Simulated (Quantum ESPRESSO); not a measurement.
## CdSe (F-43m): potentials for phonons

Wanted: the same phonon run on CdSe (F-43m) at several levels.

Main program and level: Quantum ESPRESSO 7.5; DFT LDA, scalar-relativistic, plane waves, GBRV ultrasoft pseudopotentials.

## 1. The starting structure

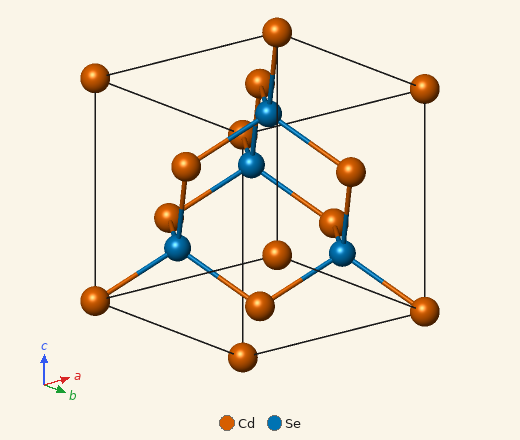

The starting structure, seen from a free direction (cadmium orange, selenium blue). This picture shows the conventional cell, with its axes. Bonds to atoms that aren't drawn are left out. Some periodic images of atoms are drawn too.

## 2. A probe with smearing

A cheap run with smearing and empty bands tells whether the crystal has a gap, which decides between fixed occupations and smearing later on.

The input, probe.in:

```
 &control
    calculation='scf',
    prefix='x',
    outdir='./tmp',
    pseudo_dir='./pseudo',
    tprnfor=.true.,
    tstress=.true.,
    verbosity='high',
 /
 &system
    ibrav=0,
    nat=2,
    ntyp=2,
    ecutwfc=40.0,
    ecutrho=240.0,
    occupations='smearing',
    smearing='gaussian',
    degauss=0.01,
 /
 &electrons
    conv_thr=1.0d-07,
    mixing_beta=0.7,
    electron_maxstep=100,
 /
ATOMIC_SPECIES
 Cd    112.4140  Cd.upf
 Se     78.9710  Se.upf
CELL_PARAMETERS angstrom
    -3.070271200    0.000000000    3.070271200
     0.000000000    3.070271200    3.070271200
    -3.070271200    3.070271200    0.000000000
ATOMIC_POSITIONS crystal
 Cd     0.000000000   0.000000000   0.000000000
 Se     0.750000000   0.750000000   0.750000000
K_POINTS automatic
 6 6 6 0 0 0
```

On the command line:

```bash
$ OMP_NUM_THREADS=1 mpirun -n 8 pw.x -nk 8 -in probe.in > probe.out
```

Log:

```text
[banners, grids, parts of the stress and lines that vanish by symmetry left out]
Program PWSCF v.7.5
     Message from routine setup:
     using ibrav=0 with symmetry is DISCOURAGED, use correct ibrav instead
[...]
kinetic-energy cutoff     =      40.0000  Ry
     charge density cutoff     =     240.0000  Ry
     scf convergence threshold =      1.0E-07
[...]
Exchange-correlation= SLA  PZ   NOGX NOGC
                           (   1   1   0   0   0   0   0)
[...]
24 Sym. Ops. (no inversion) found
[...]
(     0          1          0      )
                  (     0          0          1      )
[...]
(  0.0000000  1.0000000  0.0000000 )
                  ( -0.0000000 -0.0000000  1.0000000 )
[...]
(     1          0         -1      )
                  (     0          0         -1      )
[...]
(  0.0000000  1.0000000  0.0000000 )
[...]
(    -1          0          1      )
                  (    -1          0          0      )
[...]
( -0.0000000 -0.0000000  1.0000000 )
                  (  0.0000000 -1.0000000 -0.0000000 )
[...]
number of k points=    16  Gaussian smearing, width (Ry)=  0.0100
[...]
End of self-consistent calculation
[...]
the Fermi energy is     4.8132 ev
!    total energy              =    -157.78356483 Ry
[...]
convergence has been achieved in   7 iterations
[...]
atom    1 type  1   force =    -0.00000000   -0.00000000    0.00000000
     atom    2 type  2   force =     0.00000000    0.00000000   -0.00000000
[...]
Total force =     0.000000     Total SCF correction =     0.000000
[...]
total   stress  (Ry/bohr**3)                   (kbar)     P=      -32.25
[...]
XML data file, charge density, pseudopotentials, collected wavefunctions

   JOB DONE.
```

It took 2.1 s on 8 MPI ranks of Arm Neoverse V2, shared host.

This step gave:

| Item | Value |
| --- | --- |
| volume per atom | 28.94 Å³ |
| pressure | -3.225 GPa |
| gap on the k-mesh | 0.2422 eV |

A gap of 0.24 eV on this mesh is too small to trust, so smearing is kept; the start stands at -3.2 GPa.

## 3. Relaxation

The relaxation runs at a cutoff a fifth above that of the response, since stress converges more slowly with the basis than frequencies do. Forces and stress are brought to rest with tight thresholds.

The input, relax.in:

```
 &control
    calculation='vc-relax',
    prefix='x',
    outdir='./tmp',
    pseudo_dir='./pseudo',
    tprnfor=.true.,
    tstress=.true.,
    forc_conv_thr=2.0d-05,
    etot_conv_thr=1.0d-07,
    nstep=40,
 /
 &system
    ibrav=0,
    nat=2,
    ntyp=2,
    ecutwfc=48,
    ecutrho=288.0,
    occupations='smearing',
    smearing='gaussian',
    degauss=0.002,
 /
 &electrons
    conv_thr=1.0d-11,
    mixing_beta=0.7,
    electron_maxstep=100,
 /
 &ions
 /
 &cell
    press_conv_thr=0.2,
 /
ATOMIC_SPECIES
 Cd    112.4140  Cd.upf
 Se     78.9710  Se.upf
CELL_PARAMETERS angstrom
    -3.070271200    0.000000000    3.070271200
     0.000000000    3.070271200    3.070271200
    -3.070271200    3.070271200    0.000000000
ATOMIC_POSITIONS crystal
 Cd     0.000000000   0.000000000   0.000000000
 Se     0.750000000   0.750000000   0.750000000
K_POINTS automatic
 10 10 10 0 0 0
```

On the command line:

```bash
$ OMP_NUM_THREADS=1 mpirun -n 8 pw.x -nk 8 -in relax.in > relax.out
```

Log:

```text
[banners, grids, parts of the stress and lines that vanish by symmetry left out]
[banner, memory and clock lines left out]
Program PWSCF v.7.5

[...]
kinetic-energy cutoff     =      48.0000  Ry
     charge density cutoff     =     288.0000  Ry
     scf convergence threshold =      1.0E-11
[...]
energy convergence thresh.=      1.0E-07
     force convergence thresh. =      2.0E-05
     press convergence thresh. =      2.0E-01
     Exchange-correlation= SLA  PZ   NOGX NOGC
                           (   1   1   0   0   0   0   0)
[...]
24 Sym. Ops. (no inversion) found
[...]
number of k points=    47  Gaussian smearing, width (Ry)=  0.0020
[...]
End of self-consistent calculation
[...]
the Fermi energy is     4.7768 ev
!    total energy              =    -157.78450467 Ry
[...]
convergence has been achieved in  12 iterations
[...]
atom    1 type  1   force =     0.00000000    0.00000000   -0.00000000
     atom    2 type  2   force =    -0.00000000   -0.00000000    0.00000000
     Total force =     0.000000     Total SCF correction =     0.000000
[...]
total   stress  (Ry/bohr**3)                   (kbar)     P=      -32.23
[...]
number of bfgs steps    =   0
[...]
CELL_PARAMETERS (angstrom)
[...]
ATOMIC_POSITIONS (crystal)
Cd              -0.0000000000       -0.0000000000        0.0000000000
Se               0.7500000000        0.7500000000        0.7500000000
[...]
New effective cutoffs (rho, wfc):  290.50   48.53
[...]
End of self-consistent calculation
[...]
the Fermi energy is     4.9916 ev
!    total energy              =    -157.78575011 Ry
[...]
convergence has been achieved in   7 iterations
[...]
atom    1 type  1   force =     0.00000000    0.00000000    0.00000000
     atom    2 type  2   force =    -0.00000000   -0.00000000   -0.00000000
     Total force =     0.000000     Total SCF correction =     0.000000
[...]
total   stress  (Ry/bohr**3)                   (kbar)     P=      -25.28
[...]
number of bfgs steps    =   1
[...]
CELL_PARAMETERS (angstrom)
[...]
ATOMIC_POSITIONS (crystal)
Cd              -0.0000000000        0.0000000000        0.0000000000
Se               0.7500000000        0.7500000000        0.7500000000
[...]
New effective cutoffs (rho, wfc):  295.36   49.34
[...]
End of self-consistent calculation
[...]
the Fermi energy is     5.2760 ev
!    total energy              =    -157.78699864 Ry
[...]
convergence has been achieved in   8 iterations
[...]
atom    1 type  1   force =    -0.00000000    0.00000000   -0.00000000
     atom    2 type  2   force =    -0.00000000    0.00000000   -0.00000000
     Total force =     0.000000     Total SCF correction =     0.000000
[...]
total   stress  (Ry/bohr**3)                   (kbar)     P=      -13.59
[...]
number of bfgs steps    =   2
[...]
CELL_PARAMETERS (angstrom)
[...]
ATOMIC_POSITIONS (crystal)
[...]
New effective cutoffs (rho, wfc):  300.96   50.28
[...]
End of self-consistent calculation
[...]
the Fermi energy is     5.6576 ev
!    total energy              =    -157.78742620 Ry
[...]
convergence has been achieved in   9 iterations
[...]
atom    1 type  1   force =     0.00000000   -0.00000000    0.00000000
     atom    2 type  2   force =    -0.00000000    0.00000000    0.00000000
     Total force =     0.000000     Total SCF correction =     0.000000
[...]
total   stress  (Ry/bohr**3)                   (kbar)     P=        1.48
[...]
number of bfgs steps    =   3
[...]
CELL_PARAMETERS (angstrom)
[...]
ATOMIC_POSITIONS (crystal)
[...]
New effective cutoffs (rho, wfc):  300.41   50.18
[...]
End of self-consistent calculation
[...]
the Fermi energy is     5.6202 ev
!    total energy              =    -157.78743170 Ry
[...]
convergence has been achieved in   7 iterations
[...]
atom    1 type  1   force =    -0.00000000   -0.00000000    0.00000000
     atom    2 type  2   force =    -0.00000000    0.00000000   -0.00000000
     Total force =     0.000000     Total SCF correction =     0.000000
[...]
total   stress  (Ry/bohr**3)                   (kbar)     P=       -0.07
[...]
number of bfgs steps    =   4
[...]
CELL_PARAMETERS (angstrom)
[...]
ATOMIC_POSITIONS (crystal)
[...]
New effective cutoffs (rho, wfc):  300.44   50.19
[...]
End of self-consistent calculation
[...]
the Fermi energy is     5.6219 ev
!    total energy              =    -157.78743172 Ry
[...]
convergence has been achieved in   5 iterations
[...]
atom    1 type  1   force =     0.00000000   -0.00000000    0.00000000
     atom    2 type  2   force =     0.00000000   -0.00000000    0.00000000
     Total force =     0.000000     Total SCF correction =     0.000000
[...]
total   stress  (Ry/bohr**3)                   (kbar)     P=       -0.00
[...]
bfgs converged in   6 scf cycles and   5 bfgs steps
[...]
End of BFGS Geometry Optimization
     Final enthalpy           =    -157.7874317153 Ry
     File ./tmp/x.bfgs deleted, as requested
[...]
CELL_PARAMETERS (angstrom)
[...]
ATOMIC_POSITIONS (crystal)
Cd              -0.0000000000       -0.0000000000        0.0000000000
Se               0.7500000000        0.7500000000        0.7500000000
[...]
Final scf calculation at the relaxed structure.
[...]
kinetic-energy cutoff     =      48.0000  Ry
     charge density cutoff     =     288.0000  Ry
     scf convergence threshold =      1.0E-13
[...]
press convergence thresh. =      2.0E-01
     Exchange-correlation= SLA  PZ   NOGX NOGC
                           (   1   1   0   0   0   0   0)
[...]
24 Sym. Ops. (no inversion) found
[...]
number of k points=    47  Gaussian smearing, width (Ry)=  0.0020
[...]
End of self-consistent calculation
[...]
the Fermi energy is     5.6219 ev
!    total energy              =    -157.78697149 Ry
[...]
convergence has been achieved in  14 iterations
[...]
atom    1 type  1   force =     0.00000000   -0.00000000    0.00000000
     atom    2 type  2   force =    -0.00000000   -0.00000000   -0.00000000
     Total force =     0.000000     Total SCF correction =     0.000000
[...]
total   stress  (Ry/bohr**3)                   (kbar)     P=        1.83
[...]
XML data file, charge density, pseudopotentials, collected wavefunctions
```

The job ended after 27 s (8 MPI ranks).

Relaxation path:

| step | energy less that of the first step (eV) | largest force (eV/Å) | pressure (GPa) | volume (Å³) |
| --- | --- | --- | --- | --- |
| 1 | 0.0000 | 0.0000 | -3.22 | 57.88 |
| 2 | -0.0169 | 0.0000 | -2.53 | 56.94 |
| 3 | -0.0339 | 0.0000 | -1.36 | 55.54 |
| 4 | -0.0397 | 0.0000 | 0.15 | 54.00 |
| 5 | -0.0398 | 0.0000 | -0.01 | 54.14 |
| 6 | -0.0398 | 0.0000 | 0.00 | 54.14 |
| 7 | -0.0336 | 0.0000 | 0.18 | 54.14 |

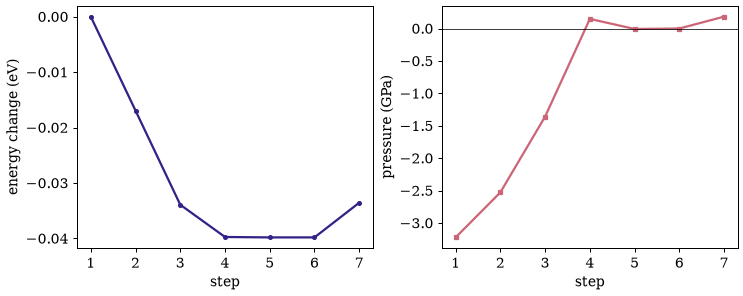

Energy and pressure along the relaxation.

| conventional cell, symmetrised | before | after | change |
| --- | --- | --- | --- |
| a (Å) | 6.141 | 6.005 | -2.2 % |
| b (Å) | 6.141 | 6.005 | -2.2 % |
| c (Å) | 6.141 | 6.005 | -2.2 % |
| volume (Å³/atom) | 28.94 | 27.07 | -6.5 % |

The relaxed structure:

```
Cd Se
1.0
    -3.00253    0.00000    3.00253
     0.00000    3.00253    3.00253
    -3.00253    3.00253    0.00000
Cd Se
1 1
Cartesian
  0.0000 0.0000 0.0000
  -4.5038 4.5038 4.5038
```

The last row of the table of steps is pw.x's closing run on a basis chosen anew for the final cell, so its energy can jump.

Read from the output:

```yaml
volume_per_atom: 27.07 Å³
pressure: 0.1830 GPa
gap_on_the_k_mesh: 0.3745 eV
```

The volume changes by -6.5 % from the cell with which this run began.

## 4. Relaxation

A variable-cell run keeps the plane waves of its start, so its end shows a stress on a fresh basis; a second run from that cell removes it.

Changes to relax.in since step 3:

```diff
@@ -35,5 +35,5 @@
 CELL_PARAMETERS angstrom
-    -3.070271200    0.000000000    3.070271200
-     0.000000000    3.070271200    3.070271200
-    -3.070271200    3.070271200    0.000000000
+    -3.002534209    0.000000000    3.002534209
+     0.000000000    3.002534209    3.002534209
+    -3.002534209    3.002534209    0.000000000
 ATOMIC_POSITIONS crystal
```

Log:

```text
[banners, grids, parts of the stress and lines that vanish by symmetry left out]
[banner, memory and clock lines left out]
Program PWSCF v.7.5

[...]
kinetic-energy cutoff     =      48.0000  Ry
     charge density cutoff     =     288.0000  Ry
     scf convergence threshold =      1.0E-11
[...]
energy convergence thresh.=      1.0E-07
     force convergence thresh. =      2.0E-05
     press convergence thresh. =      2.0E-01
     Exchange-correlation= SLA  PZ   NOGX NOGC
                           (   1   1   0   0   0   0   0)
[...]
24 Sym. Ops. (no inversion) found
[...]
number of k points=    47  Gaussian smearing, width (Ry)=  0.0020
[...]
End of self-consistent calculation
[...]
the Fermi energy is     5.6219 ev
!    total energy              =    -157.78697149 Ry
[...]
kinetic-energy cutoff     =      48.0000  Ry
     charge density cutoff     =     288.0000  Ry
     scf convergence threshold =      1.0E-13
[...]
press convergence thresh. =      2.0E-01
     Exchange-correlation= SLA  PZ   NOGX NOGC
                           (   1   1   0   0   0   0   0)
[...]
24 Sym. Ops. (no inversion) found
[...]
number of k points=    47  Gaussian smearing, width (Ry)=  0.0020
[...]
End of self-consistent calculation
[...]
the Fermi energy is     5.5778 ev
!    total energy              =    -157.78699179 Ry
[...]
convergence has been achieved in  14 iterations
[...]
atom    1 type  1   force =     0.00000000    0.00000000    0.00000000
     atom    2 type  2   force =    -0.00000000    0.00000000   -0.00000000
     Total force =     0.000000     Total SCF correction =     0.000000
[...]
total   stress  (Ry/bohr**3)                   (kbar)     P=       -0.07
[...]
XML data file, charge density, pseudopotentials, collected wavefunctions
```

It took 23 s on 8 MPI ranks; 3.1 min of CPU time.

Step by step:

| step | energy less that of the first step (eV) | largest force (eV/Å) | pressure (GPa) | volume (Å³) |
| --- | --- | --- | --- | --- |
| 1 | 0.0000 | 0.0000 | 0.18 | 54.14 |
| 2 | 0.0000 | 0.0000 | 0.13 | 54.19 |
| 3 | -0.0001 | 0.0000 | 0.07 | 54.24 |
| 4 | -0.0001 | 0.0000 | 0.00 | 54.31 |
| 5 | -0.0001 | 0.0000 | 0.00 | 54.31 |
| 6 | -0.0003 | 0.0000 | -0.01 | 54.31 |

| conventional cell, symmetrised | before | after | change |
| --- | --- | --- | --- |
| a (Å) | 6.005 | 6.012 | +0.1 % |
| b (Å) | 6.005 | 6.012 | +0.1 % |
| c (Å) | 6.005 | 6.012 | +0.1 % |
| volume (Å³/atom) | 27.07 | 27.16 | +0.3 % |

The relaxed structure:

```
Cd Se
1.0
    -3.00576    0.00000    3.00576
     0.00000    3.00576    3.00576
    -3.00576    3.00576    0.00000
Cd Se
1 1
Direct
  0.00000 0.00000 0.00000
  0.75000 0.75000 0.75000
```

This step gave:

* volume per atom: 27.16 Å³
* pressure: -0.007000 GPa
* gap on the k-mesh: 0.3683 eV

The volume changes by +0.3 % from the cell with which this run began.

## 5. Self-consistent run for the response

The response is built on this ground state, so it is converged far tighter than an energy would need. Smearing stays on, as the first look found no gap above 0.3 eV.

The input, scf.in:

```
 &control
    calculation='scf',
    prefix='x',
    outdir='./tmp',
    pseudo_dir='./pseudo',
    tprnfor=.true.,
    tstress=.true.,
 /
 &system
    ibrav=0,
    nat=2,
    ntyp=2,
    ecutwfc=40.0,
    ecutrho=240.0,
    occupations='smearing',
    smearing='gaussian',
    degauss=0.002,
 /
 &electrons
    conv_thr=1.0d-12,
    mixing_beta=0.7,
    electron_maxstep=100,
 /
ATOMIC_SPECIES
 Cd    112.4140  Cd.upf
 Se     78.9710  Se.upf
CELL_PARAMETERS angstrom
    -3.005762340    0.000000000    3.005762340
     0.000000000    3.005762340    3.005762340
    -3.005762340    3.005762340    0.000000000
ATOMIC_POSITIONS crystal
 Cd     0.000000000   0.000000000   0.000000000
 Se     0.750000000   0.750000000   0.750000000
K_POINTS automatic
 12 12 12 0 0 0
```

On the command line:

```bash
$ OMP_NUM_THREADS=1 mpirun -n 8 pw.x -nk 8 -in scf.in > scf.out
```

Log:

```text
[banners, grids, parts of the stress and lines that vanish by symmetry left out]
[banner, memory and clock lines left out]
Program PWSCF v.7.5

[...]
kinetic-energy cutoff     =      40.0000  Ry
     charge density cutoff     =     240.0000  Ry
     scf convergence threshold =      1.0E-12
[...]
Exchange-correlation= SLA  PZ   NOGX NOGC
                           (   1   1   0   0   0   0   0)
[...]
24 Sym. Ops. (no inversion) found
[...]
number of k points=    72  Gaussian smearing, width (Ry)=  0.0020
[...]
End of self-consistent calculation
[...]
the Fermi energy is     5.5778 ev
!    total energy              =    -157.78649485 Ry
[...]
convergence has been achieved in  13 iterations
[...]
atom    1 type  1   force =     0.00000000   -0.00000000    0.00000000
     atom    2 type  2   force =    -0.00000000    0.00000000   -0.00000000
     Total force =     0.000000     Total SCF correction =     0.000000
[...]
total   stress  (Ry/bohr**3)                   (kbar)     P=       -0.37
[...]
XML data file, charge density, pseudopotentials, collected wavefunctions
```

It took 7.7 s on 8 MPI ranks; 61 s of CPU time.

Numbers from this step:

```
pressure          : -0.037 GPa
gap on the k-mesh : 0.3682 eV
```

The cell stands at -0.037 GPa, close enough for phonons.

## 6. Self-consistent run for the response

The smeared run left no partial occupations, so the cell has a gap; with fixed occupations the field response becomes possible.

Changes to scf.in since step 5:

```diff
@@ -14,5 +14,4 @@
     ecutrho=240.0,
-    occupations='smearing',
-    smearing='gaussian',
-    degauss=0.002,
+    occupations='fixed',
+    nbnd=11,
  /
```

Log:

```text
[banners, grids, parts of the stress and lines that vanish by symmetry left out]
[banner, memory and clock lines left out]
Program PWSCF v.7.5

[...]
kinetic-energy cutoff     =      40.0000  Ry
     charge density cutoff     =     240.0000  Ry
     scf convergence threshold =      1.0E-12
[...]
Exchange-correlation= SLA  PZ   NOGX NOGC
                           (   1   1   0   0   0   0   0)
[...]
24 Sym. Ops. (no inversion) found
[...]
number of k points=    72
[...]
End of self-consistent calculation
[...]
highest occupied, lowest unoccupied level (ev):     5.4497    5.8179
!    total energy              =    -157.78649485 Ry
[...]
convergence has been achieved in  12 iterations
[...]
atom    1 type  1   force =     0.00000000   -0.00000000    0.00000000
     atom    2 type  2   force =    -0.00000000    0.00000000   -0.00000000
     Total force =     0.000000     Total SCF correction =     0.000000
[...]
total   stress  (Ry/bohr**3)                   (kbar)     P=       -0.36
[...]
XML data file, charge density, pseudopotentials, collected wavefunctions
```

Elapsed: 7.3 s, on 8 MPI ranks.

This step gave:

| Property | Result |
| --- | --- |
| pressure | -0.036 GPa |

(Continued in part 2 of 3.)

[Host names and launcher messages were left out of these logs when they were recorded.]

[Logs are printed without paths, hosts, clocks, repeated set-up lines and the standing remarks that a program may print on its own settings, such as how far it seeks lower states.]

[Hosts, paths, dates, database ids (printed as entryN), source tags and the programs' standing remarks are cut or masked in the printed files.]
